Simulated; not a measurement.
**C, C2 sheet, C4 slab and more: relaxing cell and atoms, single point and relaxing the atoms**

Aim: for C, C2 sheet, C4 slab and more, 6 runs in a chain (relaxing cell and atoms, single point and relaxing the atoms).

Program: an electronic-structure code. Level of theory: DFT r2SCAN, scalar-relativistic, plane waves, PAW. These are calculated values, not measurements.

**The experiment to reproduce.**

The room-temperature lattice constants, quoted from earlier experiment, are a = 2.462 Å and c = 6.707 Å [6]. X-ray diffraction on SP-1 graphite powder gives a layer spacing of 3.36 Å [8], within 0.01 Å of half that c. A static calculation should be compared with a shorter c: cooling to low temperature removes roughly 0.04 Å, and zero-point motion accounts for a further small expansion. The in-plane constant hardly changes on cooling.

The interlayer energy scatters widely, partly because its definition varies. Thermal desorption of polyaromatic hydrocarbons gives a binding energy of 52 ± 5 meV per carbon atom, which the source identifies with the interlayer cohesive energy; it derives a cleavage energy of 61 ± 5 meV/atom from this [7]. Earlier results quoted there are 43 ± 5 meV/atom from heats of wetting and 35 meV/atom from the radial deformation of multi-wall nanotubes [7]. All these routes are indirect.

Force microscopy at 22 °C in ambient air gives average cohesion energies of 0.328 ± 0.028 J/m² for normal separation and 0.361 ± 0.014 J/m² for shear; the source suggests that friction may slightly raise the shear value [4]. Earlier measurements on micrometre-sized square mesas, quoted there, gave 0.35 and 0.37 ± 0.01 J/m², while one on much smaller circular mesas was about a third lower [4]. Energies of 0.33 to 0.37 J/m² correspond to roughly 54 to 61 meV per surface atom. They belong beside a calculated cleavage energy, not the slightly smaller cost of removing one layer.

Inelastic x-ray scattering on a single crystallite of a natural flake, with a total resolution of 3 meV, places the E2g LO mode at 196.0 meV and the B2g out-of-plane optical mode at 107.6 meV, both near Γ [3]. The out-of-phase layer mode ZO′ lies at 13.6 and 23.3 meV at 0.16 and 0.4 of the way from Γ to M [3]. Extrapolation to Γ falls about 3 meV below the 15.7 meV quoted from neutron scattering, which the source regards as agreement [3]. The two finite-wavevector points make the more direct test of a calculated dispersion.

For the electronic structure, valence-band photoemission from HOPG shows features near 3.0 eV (2p-π), 6.0 eV (2p-σ+π), 8.0 eV (2p-σ) and 10.0 eV (2s-σ) [9]. These suit comparison with a cross-section-weighted density of states, not with band energies at a single k-point. The C 1s binding energy is 284.4 ± 0.05 eV [2]. Room-temperature absorption at the carbon K edge of HOPG has π* and σ* resonances around 285 and 292 eV [5]; the core hole pulls spectral weight to lower energy than in the ground-state density of empty states.

Ellipsometry on HOPG at 23 K and 543.5 nm gives n = 2.645 ± 0.030 and k = 0.964 ± 0.037 [1]. The source lists literature values from 2.15 to 2.73 for n and from 0.57 to 1.94 for k, so k in particular is poorly settled. These are effective isotropic constants, so neither should be equated with a calculated in-plane component.

Sources

[1] "Ellipsometry with polarisation analysis at cryogenic temperatures inside a vacuum chamber" (2013, arXiv:1307.5879)
[2] "Highly Boron-Doped Graphite and Diamond Synthesized From Adamantane and Ortho-Carborane under High Pressure" (2021, arXiv:2108.04709)
[3] "The phonon dispersion of graphite by inelastic x-ray scattering" (2007, arXiv:0705.2418)
[4] "Direct measurements of interfacial adhesion in 2D materials and van der Waals heterostructures in ambient air" (2020, doi:10.1038/s41467-020-19411-7)
[5] "Defect-induced magnetism in graphite through neutron irradiation" (2014, arXiv:1410.1308)
[6] "Defect topology and annihilation by cooperative cascading movement of atoms in highly neutron irradiated graphite" (2020, arXiv:2002.05975)
[7] "The interlayer cohesive energy of graphite from thermal desorption of polyaromatic hydrocarbons" (2003, arXiv:cond-mat/0308451)
[8] "Reversible Fluorination of Graphene: towards a Two-Dimensional Wide Bandgap Semiconductor" (2010, arXiv:1005.0113)
[9] "Chemical Modification of Graphene Oxide by Nitrogenation: An X-ray Absorption and Emission Spectroscopy Study" (2017, doi:10.1038/srep42235)

The values used for the comparison:

From “The phonon dispersion of graphite by inelastic x-ray scattering”, 2007, arxiv:0705.2418, for a bulk crystal of C: lattice constant a 2.464 Å; lattice constant c 6.712 Å.

The results are compared with them further down.

**1. The starting structure**

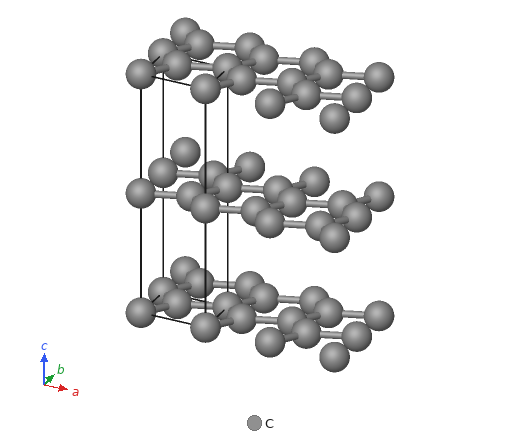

The starting structure, seen slightly off an axis (carbon grey). 3×2×1 cells are drawn. Atoms on the faces are drawn again on the opposite ones.

Structure file:

```
C
1.0
     2.46000    0.00000    0.00000
    -1.23000    2.13042    0.00000
     0.00000    0.00000    6.70000
C
4
Direct
  0.00000 0.00000 0.00000
  0.33333 0.66667 0.00000
  0.00000 0.00000 0.50000
  0.66667 0.33333 0.50000
```

**2. Relaxing cell and atoms: C, no spin**

input.yaml

```yaml
crystal:
  lattice:
    - [2.46, 0.0, 0.0]
    - [-1.23, 2.1304224933, 0.0]
    - [0.0, 0.0, 6.7]
  atoms:
    - { symbol: C, position: [0.0, 0.0, 0.0] }
    - { symbol: C, position: [0.3333333333, 0.6666666667, 0.0] }
    - { symbol: C, position: [0.0, 0.0, -0.5] }
    - { symbol: C, position: [0.6666666667, 0.3333333333, -0.5] }
scf:
  occupations: { method: gaussian, width: 0.05 }
output:
  forces: true
  stress: true
  write_density: true
  write_potential: true
  elf: true
  volumetric_format: npy
hamiltonian:
  xc: r2scan
kpoints:
  mp_grid: { grid: [12, 12, 4] }
relax:
  f_tol: 0.003
  max_steps: 60
  cell: { stress_tol: 0.02 }
```

Started as:

```sh
$ dft run input.yaml --threads 8 --pin off --max-ram 14336MiB --backend cpu --events-out ev --progress --plain --runs-dir out
```

Standard output:

```text
Warning: RAYON_NUM_THREADS=8 ignored (pool sized by the plan → 8); use --threads N
Engine: dft, x86_64-unknown-linux-gnu
Pseudopotentials: kind: paw
Pseudopotential: C, paw, valence charge 4, recommended cutoff 500 eV (meta_gga), C.paw
Functional definition: r2SCAN
  parameter k0 = 0.174
  parameter k1 = 0.065
  parameter a1 = 4.9479
  exchange = r2scan_x(k0 = k0, k1 = k1, a1 = a1)
  correlation = r2scan_c
Crystal: 4 atoms, lattice volume = 35.114 Å³
Basis set: ecut = 500 eV, 883 PW (Γ), exchange–correlation on 72×72×200 points (64 copies of the dense FFT grid, shifted against one another)
Bands: 12, of which v1, the nominal top of the filled ones, is band 8 counted from 1 (7 counted from 0)
Symmetry: 24 space group operations
Space group: P63/mmc (ITA 194), of the structure as read, at distance tolerance 3.3e-5 Å
k-points: 57 of 576
Non-local potential: C, projectors of the file, l = 0: 2, l = 1: 2, l = 2: 1
PAW form: soft (Blöchl's): semilocal exchange-correlation on the pseudo side does not see the compensation charge
PAW frozen core: C, regenerated for the run's functional (the file was generated under x = pbe(κ = 0.804, μ = 0.2195149727645171), c = pbe(β = 0.06672455060314922))
PAW one-centre angular grid: C, 302 points (default); XC on 239 of its mesh's 2573 points in the sphere
Initial density: superposition of atomic densities (neutral atoms: chi_scale 0, normalization atom), corrected by the library's trained network
Initial wavefunctions: pseudopotential atomic-orbital guess
Functional: x = r2scan, c = r2scan; τ floored in thin density (d = 2e-4 eV/Å³)
SCF iter   1: F=—  HF=-1006.582131 eV  |F-HF|=—  |Δ(HF+E_count)|=         —  Δρ=7.57e-3  dr2=6.24e-3  dr2_τ=8.12e-1  ethr=1.77e-3  ⟨swp⟩=6.2  Hψ=3912  notcnv=0
preconditioner: auto → none  [metal: Δε(μ)=0.015 eV  Ē_g=16.664 eV  σ=0.050 eV  W_gap=0.16  n_scr=4 (ndim 8)  ℏωp=25.1 eV  f_vac=0.002  D(μ)=0.74/eV (n_scr^D=4)  sad-step TF]
SCF iter   2: F=—  HF=-1006.657015 eV  |F-HF|=—  |Δ(HF+E_count)|=   7.49e-2  Δρ=5.40e-3  dr2=3.43e-3  dr2_τ=1.53e-4  ethr=3.90e-5  ⟨swp⟩=2.0  Hψ=1824  notcnv=0
SCF iter   3: F=—  HF=-1006.657099 eV  |F-HF|=—  |Δ(HF+E_count)|=   8.36e-5  Δρ=1.72e-3  dr2=6.85e-4  dr2_τ=1.71e-4  ethr=2.14e-5  ⟨swp⟩=2.1  Hψ=1155  notcnv=0
SCF iter   4: F=—  HF=-1006.656954 eV  |F-HF|=—  |Δ(HF+E_count)|=   1.45e-4  Δρ=9.87e-4  dr2=1.36e-4  dr2_τ=1.33e-5  ethr=4.28e-6  ⟨swp⟩=2.6  Hψ=1148  notcnv=0
SCF iter   5: F=—  HF=-1006.656946 eV  |F-HF|=—  |Δ(HF+E_count)|=   8.20e-6  Δρ=1.19e-4  dr2=2.64e-6  dr2_τ=2.02e-7  ethr=8.52e-7  ⟨swp⟩=2.8  Hψ=1200  notcnv=0
SCF iter   6: F=—  HF=-1006.656946 eV  |F-HF|=—  |Δ(HF+E_count)|=   5.89e-7  Δρ=5.50e-5  dr2=4.08e-7  dr2_τ=3.99e-8  ethr=1.65e-8  ⟨swp⟩=2.6  Hψ=1163  notcnv=0
SCF iter   7: F=-1006.656946 eV  HF=-1006.656946 eV  |F-HF|=4.25e-10  |Δ(HF+E_count)|=   3.97e-8  Δρ=1.26e-5  dr2=2.27e-8  dr2_τ=2.55e-9  ethr=6.25e-10  ⟨swp⟩=8.5  Hψ=4048  notcnv=0
SCF 1 converged in 7 iterations: F = -1006.656946 eV  dr2 = 2.27e-8
relax step   1: F+E_penalty+E_count = -1006.65694643 eV  Δ(F+E_penalty+E_count) = +0.000e0 eV  max|allowed force component| = 3.608e-16 eV/Å  Δτ_max = 0.0000 Å  P = -0.996 GPa  Ω = 35.114 Å³  (7 SCF iters, dr2 threshold 1.00e-7 eV, accepted)
[... from here on, the SCF cycles and remarks between the steps are left out ...]
relax step   2: F+E_penalty+E_count = -1006.66399055 eV  Δ(F+E_penalty+E_count) = -7.044e-3 eV  max|allowed force component| = 2.961e-16 eV/Å  Δτ_max = 0.0000 Å  P = -0.229 GPa  Ω = 36.126 Å³  energy of the carried Pulay correction = -2.043e-4 eV  (5 SCF iters, dr2 threshold 4.00e-7 eV, accepted)
relax step   3: F+E_penalty+E_count = -1006.66464770 eV  Δ(F+E_penalty+E_count) = -6.572e-4 eV  max|allowed force component| = 1.073e-15 eV/Å  Δτ_max = 0.0000 Å  P = +0.039 GPa  Ω = 36.516 Å³  energy of the carried Pulay correction = -2.796e-4 eV  (5 SCF iters, dr2 threshold 4.00e-7 eV, accepted)
relax step   4: F+E_penalty+E_count = -1006.66466394 eV  Δ(F+E_penalty+E_count) = -1.624e-5 eV  max|allowed force component| = 7.679e-16 eV/Å  Δτ_max = 0.0000 Å  P = -0.021 GPa  Ω = 36.646 Å³  energy of the carried Pulay correction = -3.069e-4 eV  (5 SCF iters, dr2 threshold 2.52e-8 eV, accepted)
relax step   5: F+E_penalty+E_count = -1006.66466271 eV  Δ(F+E_penalty+E_count) = +1.230e-6 eV  max|allowed force component| = 5.829e-16 eV/Å  Δτ_max = 0.0000 Å  P = +0.001 GPa  Ω = 36.658 Å³  energy of the carried Pulay correction = -3.090e-4 eV  (4 SCF iters, dr2 threshold 3.44e-9 eV, accepted)
relax step   6: F+E_penalty+E_count = -1006.66507298 eV  Δ(F+E_penalty+E_count) = -4.103e-4 eV  max|allowed force component| = 4.718e-16 eV/Å  Δτ_max = 0.0000 Å  P = +0.013 GPa  Ω = 36.658 Å³  stress off target by 3.67e-2 GPa  SCF on the basis re-selected at this cell (its energy is not comparable with the rows above)  (5 SCF iters)
relax step   7: F+E_penalty+E_count = -1006.66506834 eV  Δ(F+E_penalty+E_count) = +4.644e-6 eV  max|allowed force component| = 1.240e-15 eV/Å  Δτ_max = 0.0000 Å  P = +0.005 GPa  Ω = 36.710 Å³  energy of the carried Pulay correction = -1.129e-5 eV  (5 SCF iters, dr2 threshold 3.37e-9 eV, accepted)
relax step   8: F+E_penalty+E_count = -1006.66508606 eV  Δ(F+E_penalty+E_count) = -1.772e-5 eV  max|allowed force component| = 1.268e-15 eV/Å  Δτ_max = 0.0000 Å  P = +0.005 GPa  Ω = 36.710 Å³  stress off target by 5.14e-3 GPa  SCF on the basis re-selected at this cell (its energy is not comparable with the rows above)  (3 SCF iters)
basis re-selected at this cell: Δ(F+E_penalty+E_count) = -1.772e-5 eV, ΔP = -0.001 GPa vs the last step (what re-selecting the basis moved, of the pressure what is left beyond the Pulay correction that the steps carried, after the strain that the cell walked since its last selection, with what the two solves' SCF thresholds leave and, on support functions, any second-order correction that the steps lacked; it is no measure of the basis error at this ecutwfc). This SCF's stress stands 5.14e-3 GPa from its target on what of the cell is left free (relax.cell.stress_tol is 2.00e-2 GPa) and its largest allowed force component is 1.27e-15 eV/Å (relax.f_tol is 3.00e-3 eV/Å): within both
SCF converged after 3 iterations
Free energy (F): -1006.665086 eV
Harris-Foulkes:  -1006.665086 eV  (|F-HF|=1.36e-12)
Internal energy: -1006.664124 eV  (E = F + TS)
E sigma→0 (E₀):  -1006.664605 eV
Entropy (-TS):   -0.000962 eV (-0.241 meV/atom)
Fermi energy:    6.515868 eV
--- Per-component energies (eV) ---
  E_band       = -51.946435
  E_kinetic    = 363.467401
  E_local      = -660.226868  (includes V_loc(G=0)·N_el)
  E_nonlocal   = 107.798200
  E_hartree    = 205.494644
  E_xc         = -188.861740
  E_vxc        = -261.611772  (∫ρ·V_xc dr)
  E_paw        = -403.513824  (= ΣΔE_a)
  E_vpaw       = -27.012656  (= ΣTr[D̂ρ^β])
  E_aug_tail   = 0.000021  (compensation charges beyond the density's cutoff)
  E_vtau       = 14.649947  (kinetic-family band-sum trace: ∫τ·v_τ [+ j·A + Jᵃ·Aᵃ] dr)
  E_ewald      = -430.722863
  E_core_change = -0.099095  (= ΣΔE_core)
  E_smearing   = -0.000962  (= −TS)
  E_closure    = 0.000000  (closes the sum)
  Σ components = -1006.665086   (vs F -1006.665086, Δ=0.00e0)
--- Forces (eV/Å), atoms counted from 1 ---
  atom   1  C     -0.00000000    -0.00000000    -0.00000000
  atom   2  C      0.00000000     0.00000000     0.00000000
  atom   3  C      0.00000000     0.00000000     0.00000000
  atom   4  C      0.00000000    -0.00000000    -0.00000000
  max |Σ_I F_I| component: 7.40e-17 eV/Å
--- Stress (GPa, compression-positive) ---
        0.005139       0.000000       0.000000
        0.000000       0.005139       0.000000
        0.000000       0.000000       0.004229
  P = ⅓ Tr σ = 0.0048 GPa (0.048 kbar)
--- Band table (eV; the first three rows and the last of 57) ---
  k-point 0: bands = ["-14.4275", "-14.2226", "-2.3505", "-0.7636", "3.2795", "3.2795", "3.2911", "3.2911", "10.5412", "15.2698", "15.2698", "15.3060"]
  k-point 1: bands = ["-14.3986", "-14.2538", "-2.1490", "-1.0356", "3.2812", "3.2812", "3.2894", "3.2894", "11.2102", "15.1656", "15.2750", "15.2750"]
  k-point 2: bands = ["-14.3273", "-14.3273", "-1.6263", "-1.6263", "3.2853", "3.2853", "3.2853", "3.2853", "12.9553", "12.9553", "15.2877", "15.2877"]
  k-point 56: bands = ["-6.9979", "-6.9979", "-6.9946", "-6.9946", "-4.6499", "-4.6499", "6.5201", "6.5201", "6.5249", "6.5249", "17.1024", "17.1024"]
--- Relaxed structure (6 steps of the walk, 6 accepted, 2 SCFs on fresh bases) ---
  F+E_penalty+E_count = -1006.66508606 eV   max|allowed force component| = 1.268e-15 eV/Å   (the final SCF, on the basis selected at the relaxed cell)
  cell:  # Å, volume = 36.7100 Å³
    - [2.4559814330113356, 1.3980356779149875e-33, 3.170965709562737e-33]
    - [-1.2279907165056678, 2.1269423122107263, -1.251352134293377e-33]
    - [8.63637002199951e-33, 1.0508130825246553e-33, 7.027544068775257]
  atoms:
    - { symbol: C, position: [-1.982646838067299e-32, 1.8803473474931094e-32, -5.812673359051182e-35] }
    - { symbol: C, position: [0.33333333333333326, 0.6666666666666666, 4.2294403707197876e-36] }
    - { symbol: C, position: [1.0838261081383045e-32, -2.675878917586349e-32, -0.49999999999999994] }
    - { symbol: C, position: [0.6666666666666667, 0.33333333333333326, -0.49999999999999994] }
```

Run time: 2.5 s. Hardware: 8 threads of Intel Xeon 6975P-C (Granite Rapids), shared host; peak memory 0.47 GiB.

Relaxation path:

```
step  E - E(step 1) (eV/cell)  largest force component (eV/Å)  pressure (GPa)  volume (Å³)
   1                   0.0000                          0.0000           -1.00        35.11
   2                  -0.0070                          0.0000           -0.23        36.13
   3                  -0.0077                          0.0000            0.04        36.52
   4                  -0.0077                          0.0000           -0.02        36.65
   5                  -0.0077                          0.0000            0.00        36.66
   6                  -0.0081                          0.0000            0.01        36.66
   7                  -0.0081                          0.0000            0.01        36.71
   8                  -0.0081                          0.0000            0.00        36.71
```

Step 1 is the start. Steps 6, 8 each repeat the geometry before them on a plane-wave basis chosen anew, so the energy can jump there without any move.

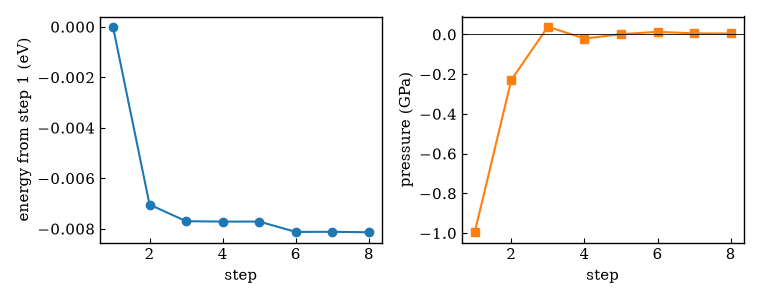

Energy and pressure along the relaxation.

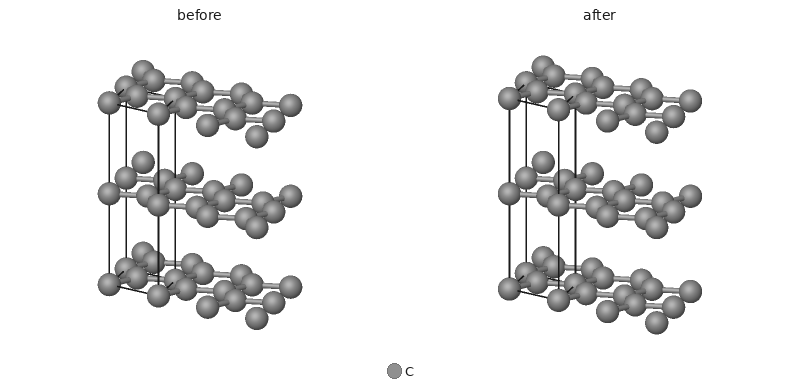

The structure before (left) and after (right) the relaxation, drawn at the same scale.

|  | before | after | change |
| --- | --- | --- | --- |
| a (Å) | 2.460 | 2.456 | -0.2 % |
| b (Å) | 2.460 | 2.456 | -0.2 % |
| c (Å) | 6.700 | 7.028 | +4.9 % |
| volume (Å³/atom) | 8.78 | 9.18 | +4.5 % |
| shortest distance (Å) | 1.420 | 1.418 | -0.2 % |
| space group (0.01 Å) | P6_3/mmc | P6_3/mmc | same |

The run keeps the 24 symmetry operations of the start, so it could not have lowered the symmetry.

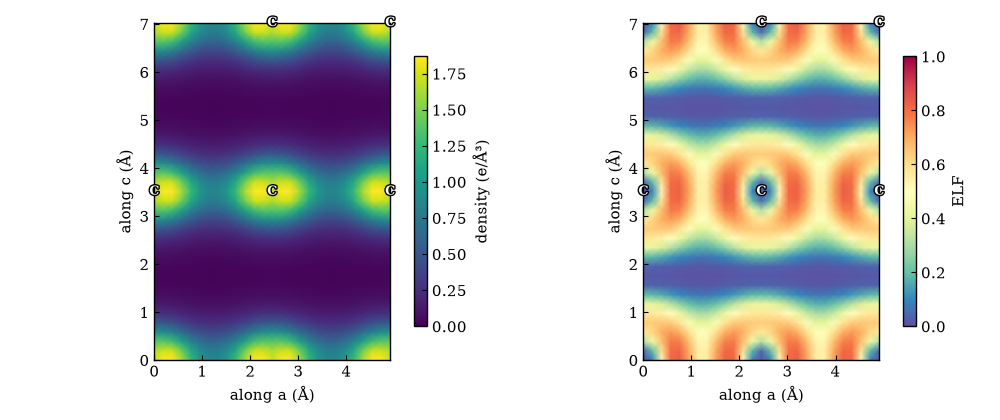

Density (left) and ELF (right) in a lattice plane of the grid's cell (edges 2.46 and 7.03 Å, at 0.000 of the third edge), which holds C. Only atoms in the plane are labelled. Both are smooth fields of the valence electrons: close to the nuclei they are not physical.

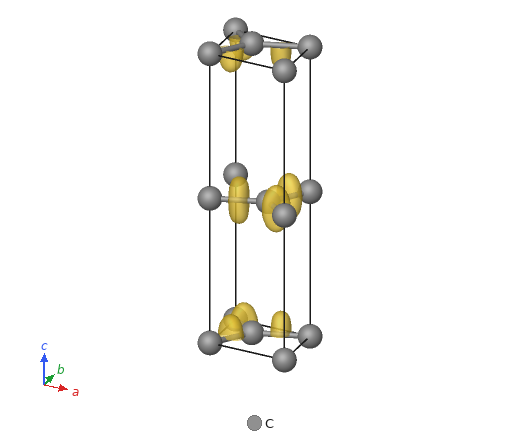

Surface of ELF = 0.85, drawn in one cell.

Outside the cores ELF peaks at 0.94 on the C–C line, 0.7 Å from C.

**3. Single point: C2 sheet**

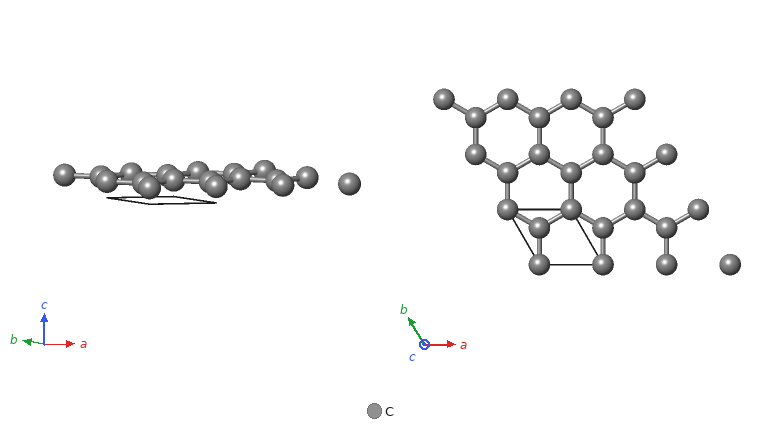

The structure of this step (carbon grey).

input.yaml

```yaml
crystal:
  lattice:
    - [2.46, 0.0, 0.0]
    - [-1.23, 2.1304224933, 0.0]
    - [0.0, 0.0, 18.0]
  atoms:
    - { symbol: C, position: [0.0, 0.0, 0.5] }
    - { symbol: C, position: [0.3333333333, 0.6666666667, 0.5] }
scf:
  occupations: { method: gaussian, width: 0.05 }
output:
  forces: true
hamiltonian:
  xc: r2scan
kpoints:
  mp_grid: { grid: [12, 12, 1] }
```

Started as:

```sh
$ dft run input.yaml --threads 8 --pin off --max-ram 14336MiB --backend cpu --events-out ev --progress --plain --runs-dir out
```

Standard output, shortened:

```text
Warning: RAYON_NUM_THREADS=8 ignored (pool sized by the plan → 8); use --threads N
[...]
Pseudopotentials: kind: paw
Pseudopotential: C, paw, valence charge 4, recommended cutoff 500 eV (meta_gga), C.paw
Functional definition: r2SCAN
[...]
Crystal: 2 atoms, lattice volume = 94.335 Å³
Basis set: ecut = 500 eV, 2447 PW (Γ), exchange–correlation on 72×72×540 points (64 copies of the dense FFT grid, shifted against one another)
Bands: 8, of which v1, the nominal top of the filled ones, is band 4 counted from 1 (3 counted from 0)
Symmetry: 24 space group operations
Space group: P6/mmm (ITA 191), of the structure as read, at distance tolerance 4.6e-5 Å
k-points: 19 of 144
[...]
SCF iter   1: F=—  HF=-503.253880 eV  |F-HF|=—  |Δ(HF+E_count)|=         —  Δρ=3.63e-3  dr2=3.70e-3  dr2_τ=4.09e-1  ethr=1.77e-3  ⟨swp⟩=6.0  Hψ=1180  notcnv=0
[...]
SCF iter   6: F=-503.295053 eV  HF=-503.295053 eV  |F-HF|=5.06e-9  |Δ(HF+E_count)|=   2.43e-7  Δρ=1.76e-6  dr2=2.55e-9  dr2_τ=6.60e-11  ethr=8.82e-10  ⟨swp⟩=3.0  Hψ=593  notcnv=0
[...]
SCF converged after 6 iterations
Free energy (F): -503.295053 eV
[...]
E sigma→0 (E₀):  -503.294661 eV
Entropy (-TS):   -0.000784 eV (-0.392 meV/atom)
Fermi energy:    -2.161221 eV
[...]
--- Forces (eV/Å), atoms counted from 1 ---
  atom   1  C      0.00000000    -0.00000000    -0.00000000
  atom   2  C      0.00000000     0.00000000     0.00000000
[...]
```

It took 0.42 s on 8 threads of Intel Xeon 6975P-C (Granite Rapids), shared host; peak memory 0.54 GiB.

[end of part 1 of 2]
